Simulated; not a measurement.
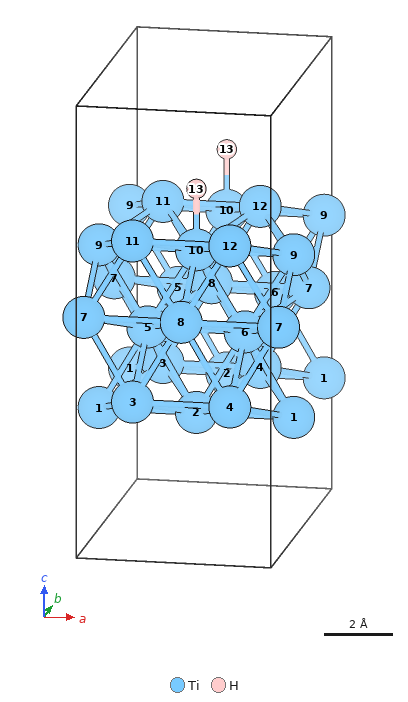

The structure (ball-and-stick view of the 1 × 2 repeat of the cell, with the vacuum cut short, seen slightly off an axis; atoms are numbered from 1 in the order of the input).

**Single-point calculation, with input and output: Ti$_{12}$H**

- system: Ti$_{12}$H (slab, 13 atoms in the cell)
- method: DFT, PBE, plane waves, norm-conserving potentials, Ueff = 6 eV on Ti d, no spin polarisation

The structure derives from an entry of the Crystallography Open Database. Figures and captions count atoms from 1; the log counts them from 0 in places.

**The input**
```yaml
crystal:
  lattice:
    - [5.8763264169, 0.0, 0.0]
    - [0.0, 4.650465418, 0.0]
    - [0.0, 0.0, 21.2842241737]
  atoms:
    - { symbol: Ti, position: [0.0, 0.75, 0.1879326194] }
    - { symbol: Ti, position: [0.5, 0.75, 0.1879326194] }
    - { symbol: Ti, position: [0.25, 0.25, 0.2277825407] }
    - { symbol: Ti, position: [0.75, 0.25, 0.2277825407] }
    - { symbol: Ti, position: [0.25, 0.75, 0.3074823835] }
    - { symbol: Ti, position: [0.75, 0.75, 0.3074823835] }
    - { symbol: Ti, position: [0.0, 0.25, 0.3461291986] }
    - { symbol: Ti, position: [0.5, 0.25, 0.3461291986] }
    - { symbol: Ti, position: [0.0, 0.75, 0.4220680061] }
    - { symbol: Ti, position: [0.5, 0.75, 0.4220680061] }
    - { symbol: Ti, position: [0.25, 0.25, 0.4596937193] }
    - { symbol: Ti, position: [0.75, 0.25, 0.4596937193] }
    - { symbol: H, position: [0.5, 0.75, 0.509826853] }
basis:
  ecutwfc: 420
kpoints:
  mp_grid: { grid: [5, 6, 1] }
hamiltonian:
  xc: pbe
  pseudopotentials: { kind: nc }
  hubbard: { sites: [{ species: Ti, l: d, u_eff: 6.0 }], double_counting: fll }
scf:
  occupations: { method: gaussian, width: 0.1 }
output:
  forces: true
  eigenvalues: true
efield:
  axis: 3
  dipole_correction: true
  ramp_width: 0.04
```

Launch command:
```bash
dft run input.yaml --threads 4 --pin off --max-ram 12288MiB --backend cpu --events-out ev --progress --plain --runs-dir out
```

**The program's output**
```
Warning: basis.ecutwfc = 420 eV is below the records' recommended 1155 eV, and the density's cutoff is lower with it unless basis.ecutrho_ratio is high enough to keep the records' density cutoff: compare with a run at a higher cutoff
Engine: dft, aarch64-unknown-linux-gnu
Pseudopotentials: kind: nc
Pseudopotential: Ti, nc, valence charge 12, recommended cutoff 1155 eV (normal), Ti.nc.paw
Pseudopotential: H, nc, valence charge 1, recommended cutoff 979.609905 eV (normal), H.nc.paw
Functional definition: PBE
  parameter kappa = 0.804
  parameter beta = 0.06672455060314922
  exchange = pbe_x(kappa = kappa, mu = beta*pi^2/3)
  correlation = pbe_c(beta = beta)
Crystal: 13 atoms, lattice volume = 581.648 Å³
Basis set: ecut = 420 eV, 11395 PW (Γ), exchange–correlation on 80×64×288 points (8 copies of the dense FFT grid, shifted against one another)
Bands: 87, of which v1, the nominal top of the filled ones, is band 73 counted from 1 (72 counted from 0)
Symmetry: 4 space group operations
Space group: Pmm2 (ITA 25), of the structure as read, at distance tolerance 8.3e-5 Å
k-points: 12 of 30
Non-local potential: Ti, projectors of the file, l = 0: 2, l = 1: 2, l = 2: 2
Non-local potential: H, projectors of the file, l = 0: 2, l = 1: 1
Initial density: superposition of atomic densities (neutral atoms: chi_scale 0, normalization atom)
Initial wavefunctions: pseudopotential atomic-orbital guess
Functional: x = pbe(κ = 0.804, μ = 0.2195149727645171), c = pbe(β = 0.06672455060314922)
SCF iter   1: F=—  HF=-19273.647220 eV  |F-HF|=—  |Δ(HF+E_count)|=         —  Δρ=1.25e-1  dr2=1.19e2  ethr=3.10e-3  p=-0.000 e·Å  D=-2.83e-6 V/Å  ΔV_dip=0.00 eV  dr2_dipole=3.50e0  V_vac-E_F(+/−)=4.46/4.46 eV  ⟨swp⟩=14.8  Hψ=7259  notcnv=0
efield: sawtooth ramp at fractional position 0.8289 (placed from the atoms, in the widest stretch of the axis that holds none; the zero of the levels goes with the place), width 0.0400; the density the first Hamiltonian is built on has a dipole p = -0.000 e·Å; the dipole correction subtracts the counter field D = -2.83e-6 V/Å, which shifts the + side's vacuum level by +0.00 eV against the − side's; the planar-averaged density in the ramp window peaks in size at 6.2e-6 e/Å³
preconditioner: auto → LDOS  [metal: Δε(μ)=0.017 eV  Ē_g=4.327 eV  σ=0.100 eV  W_gap=0.09  n_scr=104 (ndim 8)  ℏωp=10.8 eV  f_vac=0.533  D(μ)=9.79/eV (n_scr^D=46)  β→1.0]
SCF iter   2: F=—  HF=-19237.747940 eV  |F-HF|=—  |Δ(HF+E_count)|=    3.59e1  Δρ=4.66e-2  dr2=2.56e1  ethr=3.10e-3  p=-0.109 e·Å  D=-3.39e-2 V/Å  ΔV_dip=0.72 eV  dr2_dipole=6.46e0  V_vac-E_F(+/−)=3.70/2.98 eV  ⟨swp⟩=7.0  Hψ=3563  notcnv=0  defer=61
SCF iter   3: F=—  HF=-19235.956807 eV  |F-HF|=—  |Δ(HF+E_count)|=    1.79e0  Δρ=2.40e-2  dr2=1.12e1  ethr=3.10e-3  p=-0.001 e·Å  D=-1.99e-4 V/Å  ΔV_dip=0.00 eV  dr2_dipole=3.09e0  V_vac-E_F(+/−)=3.87/3.86 eV  ⟨swp⟩=5.7  Hψ=2423  notcnv=0  defer=54
SCF iter   4: F=—  HF=-19235.558737 eV  |F-HF|=—  |Δ(HF+E_count)|=   3.98e-1  Δρ=1.52e-2  dr2=9.18e0  ethr=3.10e-3  p=0.051 e·Å  D=1.58e-2 V/Å  ΔV_dip=-0.34 eV  dr2_dipole=2.79e0  V_vac-E_F(+/−)=3.80/4.13 eV  ⟨swp⟩=6.8  Hψ=2836  notcnv=0  defer=57
SCF iter   5: F=—  HF=-19235.592896 eV  |F-HF|=—  |Δ(HF+E_count)|=   3.42e-2  Δρ=1.01e-2  dr2=4.63e0  ethr=3.10e-3  p=0.047 e·Å  D=1.46e-2 V/Å  ΔV_dip=-0.31 eV  dr2_dipole=1.74e0  V_vac-E_F(+/−)=3.82/4.13 eV  ⟨swp⟩=4.6  Hψ=1564  notcnv=0  defer=55
SCF iter   6: F=—  HF=-19235.652050 eV  |F-HF|=—  |Δ(HF+E_count)|=   5.92e-2  Δρ=5.95e-3  dr2=4.16e-1  ethr=3.10e-3  p=-0.007 e·Å  D=-2.18e-3 V/Å  ΔV_dip=0.05 eV  dr2_dipole=5.40e-3  V_vac-E_F(+/−)=3.79/3.74 eV  ⟨swp⟩=4.8  Hψ=1438  notcnv=0  defer=57
SCF iter   7: F=—  HF=-19235.725660 eV  |F-HF|=—  |Δ(HF+E_count)|=   7.36e-2  Δρ=4.15e-3  dr2=2.01e-1  ethr=2.87e-4  p=-0.001 e·Å  D=-2.11e-4 V/Å  ΔV_dip=0.00 eV  dr2_dipole=4.23e-2  V_vac-E_F(+/−)=3.70/3.69 eV  ⟨swp⟩=5.7  Hψ=2056  notcnv=0  defer=58
SCF iter   8: F=—  HF=-19235.758772 eV  |F-HF|=—  |Δ(HF+E_count)|=   3.31e-2  Δρ=2.31e-3  dr2=2.67e-2  ethr=1.39e-4  p=-0.003 e·Å  D=-9.49e-4 V/Å  ΔV_dip=0.02 eV  dr2_dipole=4.90e-4  V_vac-E_F(+/−)=3.67/3.65 eV  ⟨swp⟩=4.6  Hψ=1901  notcnv=0  defer=60
SCF iter   9: F=—  HF=-19235.768674 eV  |F-HF|=—  |Δ(HF+E_count)|=   9.90e-3  Δρ=1.26e-3  dr2=1.77e-2  ethr=1.84e-5  p=0.004 e·Å  D=1.10e-3 V/Å  ΔV_dip=-0.02 eV  dr2_dipole=6.10e-4  V_vac-E_F(+/−)=3.65/3.67 eV  ⟨swp⟩=3.8  Hψ=1744  notcnv=0  defer=60
SCF iter  10: F=—  HF=-19235.769400 eV  |F-HF|=—  |Δ(HF+E_count)|=   7.26e-4  Δρ=8.78e-4  dr2=6.21e-3  ethr=1.22e-5  p=0.001 e·Å  D=4.22e-4 V/Å  ΔV_dip=-0.01 eV  dr2_dipole=5.39e-4  V_vac-E_F(+/−)=3.65/3.66 eV  ⟨swp⟩=3.4  Hψ=1495  notcnv=0  defer=60
SCF iter  11: F=—  HF=-19235.771723 eV  |F-HF|=—  |Δ(HF+E_count)|=   2.32e-3  Δρ=5.08e-4  dr2=2.31e-3  ethr=4.29e-6  p=0.002 e·Å  D=7.72e-4 V/Å  ΔV_dip=-0.02 eV  dr2_dipole=5.82e-5  V_vac-E_F(+/−)=3.66/3.67 eV  ⟨swp⟩=3.2  Hψ=1514  notcnv=0  defer=60
SCF iter  12: F=—  HF=-19235.772072 eV  |F-HF|=—  |Δ(HF+E_count)|=   3.49e-4  Δρ=2.51e-4  dr2=1.21e-3  ethr=1.59e-6  p=0.003 e·Å  D=9.31e-4 V/Å  ΔV_dip=-0.02 eV  dr2_dipole=3.95e-4  V_vac-E_F(+/−)=3.66/3.68 eV  ⟨swp⟩=3.9  Hψ=1613  notcnv=0  defer=60
SCF iter  13: F=—  HF=-19235.772214 eV  |F-HF|=—  |Δ(HF+E_count)|=   1.42e-4  Δρ=1.60e-4  dr2=1.93e-4  ethr=8.33e-7  p=0.002 e·Å  D=6.85e-4 V/Å  ΔV_dip=-0.01 eV  dr2_dipole=5.99e-7  V_vac-E_F(+/−)=3.66/3.67 eV  ⟨swp⟩=3.1  Hψ=1386  notcnv=0  defer=60
SCF iter  14: F=—  HF=-19235.772308 eV  |F-HF|=—  |Δ(HF+E_count)|=   9.33e-5  Δρ=1.40e-4  dr2=2.80e-4  ethr=1.33e-7  p=0.002 e·Å  D=7.13e-4 V/Å  ΔV_dip=-0.02 eV  dr2_dipole=7.04e-5  V_vac-E_F(+/−)=3.66/3.67 eV  ⟨swp⟩=4.0  Hψ=1595  notcnv=0  defer=60
SCF iter  15: F=—  HF=-19235.772321 eV  |F-HF|=—  |Δ(HF+E_count)|=   1.31e-5  Δρ=1.36e-4  dr2=4.26e-4  ethr=1.33e-7  p=0.002 e·Å  D=6.46e-4 V/Å  ΔV_dip=-0.01 eV  dr2_dipole=1.61e-4  V_vac-E_F(+/−)=3.66/3.67 eV  ⟨swp⟩=3.3  Hψ=1400  notcnv=0  defer=60
SCF iter  16: F=—  HF=-19235.772323 eV  |F-HF|=—  |Δ(HF+E_count)|=   2.59e-6  Δρ=1.18e-4  dr2=2.53e-4  ethr=1.33e-7  p=0.002 e·Å  D=7.19e-4 V/Å  ΔV_dip=-0.02 eV  dr2_dipole=8.54e-5  V_vac-E_F(+/−)=3.66/3.67 eV  ⟨swp⟩=2.9  Hψ=1287  notcnv=0  defer=60
SCF iter  17: F=—  HF=-19235.772331 eV  |F-HF|=—  |Δ(HF+E_count)|=   7.13e-6  Δρ=6.86e-5  dr2=2.67e-5  ethr=1.33e-7  p=0.002 e·Å  D=7.37e-4 V/Å  ΔV_dip=-0.02 eV  dr2_dipole=2.85e-6  V_vac-E_F(+/−)=3.66/3.67 eV  ⟨swp⟩=3.9  Hψ=1534  notcnv=0  defer=60
SCF iter  18: F=—  HF=-19235.772915 eV  |F-HF|=—  |Δ(HF+E_count)|=   5.84e-4  Δρ=3.84e-5  dr2=7.46e-6  ethr=1.84e-8  p=0.003 e·Å  D=7.82e-4 V/Å  ΔV_dip=-0.02 eV  dr2_dipole=2.18e-7  V_vac-E_F(+/−)=3.66/3.67 eV  ⟨swp⟩=4.3  Hψ=2250  notcnv=0  defer=63
SCF iter  19: F=—  HF=-19235.772904 eV  |F-HF|=—  |Δ(HF+E_count)|=   1.15e-5  Δρ=2.16e-5  dr2=2.93e-6  ethr=5.15e-9  p=0.003 e·Å  D=7.79e-4 V/Å  ΔV_dip=-0.02 eV  dr2_dipole=6.67e-9  V_vac-E_F(+/−)=3.66/3.67 eV  ⟨swp⟩=3.9  Hψ=2175  notcnv=0  defer=63
SCF iter  20: F=—  HF=-19235.772898 eV  |F-HF|=—  |Δ(HF+E_count)|=   5.92e-6  Δρ=1.18e-5  dr2=7.31e-7  ethr=2.02e-9  p=0.003 e·Å  D=7.80e-4 V/Å  ΔV_dip=-0.02 eV  dr2_dipole=1.31e-8  V_vac-E_F(+/−)=3.66/3.67 eV  ⟨swp⟩=3.9  Hψ=2152  notcnv=0  defer=63
SCF iter  21: F=—  HF=-19235.772901 eV  |F-HF|=—  |Δ(HF+E_count)|=   3.47e-6  Δρ=5.35e-6  dr2=2.33e-7  ethr=5.04e-10  p=0.002 e·Å  D=7.76e-4 V/Å  ΔV_dip=-0.02 eV  dr2_dipole=2.88e-9  V_vac-E_F(+/−)=3.66/3.67 eV  ⟨swp⟩=4.2  Hψ=2322  notcnv=0  defer=63
SCF iter  22: F=-19235.772903 eV  HF=-19235.772903 eV  |F-HF|=6.55e-7  |Δ(HF+E_count)|=   1.72e-6  Δρ=3.58e-6  dr2=8.85e-8  ethr=6.90e-11  p=0.002 e·Å  D=7.70e-4 V/Å  ΔV_dip=-0.02 eV  dr2_dipole=8.90e-10  V_vac-E_F(+/−)=3.66/3.67 eV  ⟨swp⟩=30.5  Hψ=8141  notcnv=0
WARN: efield: at this solve's end the planar-averaged density reaches 1.18e-5 e/Å³ inside the ramp window [0.7819, 0.9159] (bound 1e-5 e/Å³), and 9.41e-6 e/Å³ on another of its planes; the window's nearer edge stands 5.79 Å from this solve's nearest atom along the axis. Its work functions, free energy, forces, stress, dipole, levels and responses can be off, and this figure does not tell by how much. A short vacuum, a low `basis.ecutwfc` or `basis.ecutrho_ratio` and negative occupations (`scf.occupations.method`) can put density there. See the manual's quickstart, § The vacuum guard
SCF 1 converged in 22 iterations: F = -19235.772903 eV  dr2 = 8.85e-8
```

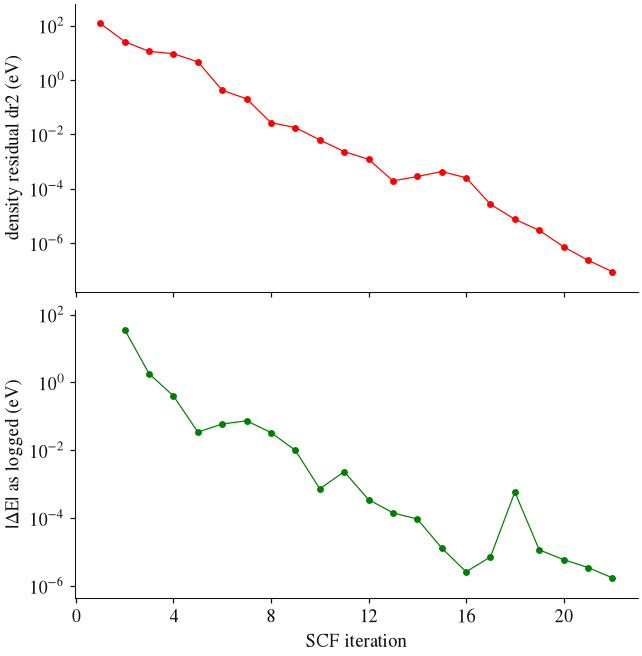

Convergence of the self-consistent field: density residual dr2 and size of the energy change against the SCF iteration. The residual falls almost steadily, with no more than small rises.

```
SCF converged after 22 iterations
Free energy (F): -19235.772903 eV
Harris-Foulkes:  -19235.772903 eV  (|F-HF|=6.55e-7)
Internal energy: -19235.721146 eV  (E = F + TS)
E sigma→0 (E₀):  -19235.747025 eV
Entropy (-TS):   -0.051758 eV (-3.981 meV/atom)
Fermi energy:    3.553370 eV
Dipole field:    D = 0.000746 V/Å  (p = 0.002399 e·Å, saw-weighted, corrected)
Work function:   Φ+ = 3.6576 eV   Φ− = 3.6733 eV
Levels:          The Fermi level and band energies are counted from a zero that moves with the ramp; work functions are not
Vacuum region:   at the solve's end the planar-averaged density reaches 1.18e-5 e/Å³ inside the ramp window [0.7819, 0.9159] (bound 1e-5 e/Å³), and 9.41e-6 e/Å³ on another of its planes
--- Per-component energies (eV) ---
  E_band       = -3983.927162
  E_kinetic    = 6997.202311
  E_local      = -119607.495347  (includes V_loc(G=0)·N_el)
  E_nonlocal   = 546.732512
  E_hartree    = 55562.505046
  E_xc         = -2772.598080
  E_vxc        = -3081.153001  (∫ρ·V_xc dr)
  E_hubbard    = 58.209203  (on-site DFT+U / exact-exchange correction)
  E_vhub       = 35.722061  (the Hubbard potential's part of the band-sum identity)
  E_efield     = 0.000001  (sawtooth field / dipole correction)
  E_vefield    = 0.051644  (∫n·V_field dr)
  E_ewald      = 39979.723207
  E_smearing   = -0.051758  (= −TS)
  E_closure    = 0.000000  (closes the sum)
  Σ components = -19235.772903   (vs F -19235.772903, Δ=0.00e0)
--- Forces (eV/Å), atoms counted from 1 ---
  atom   1  Ti     0.00000000     0.00000000    -0.77716910
  atom   2  Ti     0.00000000     0.00000000    -0.77030032
  atom   3  Ti     0.04936624     0.00000000    -0.70930706
  atom   4  Ti    -0.04936624     0.00000000    -0.70930706
  atom   5  Ti    -0.03555804     0.00000000    -0.11838765
  atom   6  Ti     0.03555804     0.00000000    -0.11838765
  atom   7  Ti     0.00000000     0.00000000    -0.84358886
  atom   8  Ti     0.00000000     0.00000000    -0.62812785
  atom   9  Ti     0.00000000     0.00000000     0.90533541
  atom  10  Ti     0.00000000     0.00000000     1.06965383
  atom  11  Ti    -0.03342897     0.00000000     1.34590833
  atom  12  Ti     0.03342897     0.00000000     1.34590833
  atom  13  H      0.00000000     0.00000000     0.00766354
  max |Σ_I F_I| component: 1.06e-4 eV/Å
--- Band table (eV; the first three rows and the last of 12) ---
  k-point 0: bands = ["-60.1924", "-60.1689", "-60.0039", "-59.9805", "-59.3743", "-59.3521", "-59.2080", "-59.1856", "-59.1799", "-59.1348", "-59.0570", "-58.6051", "-37.3760", "-37.3498", "-37.1289", "-37.1007", "-36.8436", "-36.8291", "-36.7646", "-36.7172", "-36.6730", "-36.6549", "-36.6005", "-36.4249", "-36.3320", "-36.2832", "-36.2588", "-36.2055", "-36.1857", "-36.1822", "-36.1686", "-36.0999", "-36.0272", "-36.0221", "-36.0143", "-35.9944", "-35.9756", "-35.9195", "-35.9081", "-35.8419", "-35.8130", "-35.8111", "-35.7897", "-35.7663", "-35.6547", "-35.4157", "-35.4039", "-35.3639", "-4.6992", "-3.2383", "-1.4849", "-0.6683", "-0.5553", "0.0561", "0.3163", "0.5014", "0.6014", "1.3400", "1.5664", "1.5961", "1.6360", "1.6491", "1.7658", "1.7791", "1.9503", "2.0291", "2.0701", "2.1206", "2.7597", "2.7704", "3.0570", "3.6313", "3.8517", "4.0126", "4.0718", "4.3939", "4.4551", "4.4724", "4.5773", "4.7472", "4.8361", "4.8620", "5.0276", "5.0422", "5.0694", "5.2299", "5.2475"]
  k-point 1: bands = ["-60.1756", "-60.1574", "-59.9874", "-59.9693", "-59.3621", "-59.3407", "-59.1893", "-59.1703", "-59.1679", "-59.1193", "-59.0399", "-58.5904", "-37.3772", "-37.3440", "-37.1293", "-37.0946", "-36.8462", "-36.8057", "-36.7673", "-36.6949", "-36.6753", "-36.6570", "-36.5916", "-36.4159", "-36.3192", "-36.2932", "-36.2408", "-36.2269", "-36.1962", "-36.1902", "-36.1146", "-36.0931", "-36.0253", "-36.0100", "-36.0027", "-35.9901", "-35.9718", "-35.9276", "-35.8943", "-35.8381", "-35.8085", "-35.7973", "-35.7961", "-35.7618", "-35.6546", "-35.4132", "-35.3980", "-35.3598", "-4.4838", "-3.0401", "-1.3393", "-0.5786", "-0.4504", "-0.3519", "0.1589", "0.5242", "0.6515", "0.8357", "1.3471", "1.5823", "1.7043", "1.8649", "1.8842", "1.9512", "1.9723", "2.0054", "2.1313", "2.3956", "2.9939", "2.9957", "3.1569", "3.4959", "3.6689", "3.7165", "4.1048", "4.2020", "4.3174", "4.5585", "4.6314", "4.6807", "4.8983", "4.9053", "4.9443", "5.0479", "5.1310", "5.2120", "5.2578"]
  k-point 2: bands = ["-60.1745", "-60.1578", "-59.9863", "-59.9699", "-59.3587", "-59.3390", "-59.1867", "-59.1773", "-59.1709", "-59.1169", "-59.0465", "-58.5935", "-37.3769", "-37.3461", "-37.1291", "-37.0966", "-36.8530", "-36.7989", "-36.7801", "-36.6877", "-36.6825", "-36.6690", "-36.5894", "-36.4135", "-36.3220", "-36.3139", "-36.2907", "-36.2470", "-36.1851", "-36.1438", "-36.0941", "-36.0867", "-36.0222", "-36.0042", "-36.0024", "-35.9863", "-35.9535", "-35.9375", "-35.8905", "-35.8324", "-35.8195", "-35.8122", "-35.7899", "-35.7620", "-35.6678", "-35.4107", "-35.3969", "-35.3665", "-3.8523", "-2.4659", "-1.6525", "-0.8981", "-0.4236", "-0.1569", "-0.1148", "0.3359", "0.5683", "0.8273", "0.9413", "1.1922", "1.3392", "1.9642", "2.0129", "2.0664", "2.1150", "2.2250", "2.6162", "2.9192", "3.1250", "3.2916", "3.3309", "3.3381", "3.5369", "3.6864", "3.8143", "4.0837", "4.1313", "4.1881", "4.4213", "4.6551", "4.8179", "4.8261", "4.8501", "4.8925", "4.9549", "5.1101", "5.1495"]
  k-point 11: bands = ["-60.1881", "-60.1719", "-59.9983", "-59.9850", "-59.3643", "-59.3512", "-59.2067", "-59.1906", "-59.1811", "-59.1260", "-59.0623", "-58.6069", "-37.3702", "-37.3592", "-37.1204", "-37.1118", "-36.7964", "-36.7808", "-36.7681", "-36.6895", "-36.6841", "-36.6708", "-36.5967", "-36.5170", "-36.2989", "-36.2894", "-36.2694", "-36.2409", "-36.1838", "-36.1361", "-36.1077", "-36.1045", "-36.0490", "-36.0107", "-35.9943", "-35.9818", "-35.9272", "-35.9015", "-35.8922", "-35.8859", "-35.8430", "-35.8242", "-35.8118", "-35.7961", "-35.6745", "-35.4351", "-35.4125", "-35.3715", "-2.2208", "-2.1364", "-1.5004", "-1.3467", "-1.1028", "-0.7764", "-0.4069", "-0.1814", "0.3670", "0.9149", "1.0876", "1.4017", "1.6320", "2.2526", "2.3410", "2.4566", "2.6888", "2.7166", "2.7751", "2.8146", "2.8914", "2.9171", "3.1265", "3.1529", "3.4239", "3.4386", "3.6723", "3.8211", "3.8528", "3.9033", "3.9391", "3.9690", "4.5614", "4.7122", "4.8429", "4.9111", "4.9202", "5.0960", "5.1383"]
Occupation matrices written to [file]
```

**Key numbers**

| quantity | value |
| --- | --- |
| outcome | converged |
| electrons treated | 145 |
| free energy | −19235.7729 eV |
| Fermi energy | 3.553 eV |
| gap on the k-point mesh | none (metallic) |
| largest force (length of the vector) | 1.346 eV/Å |
| hardware | 4 threads of Arm Neoverse V1, 24 GiB of memory available, shared host |
| wall time | 45 s (CPU time 2.7 min) |
| peak memory | 1.5 GiB |

Settings chosen away from the usual ones: hamiltonian.pseudopotentials set to {"kind": "nc"}; hamiltonian.hubbard set to {"sites": [{"species": "Ti", "l": "d", "u_eff": 6.0}], "double_counting": "fll"}. These settings are looser than, or depart from, a standard set-up, so the numbers are not reference values for this system. The program warns: the cutoff is below the recommended one; the density in the vacuum is higher than it should be, so vacuum levels may be off.
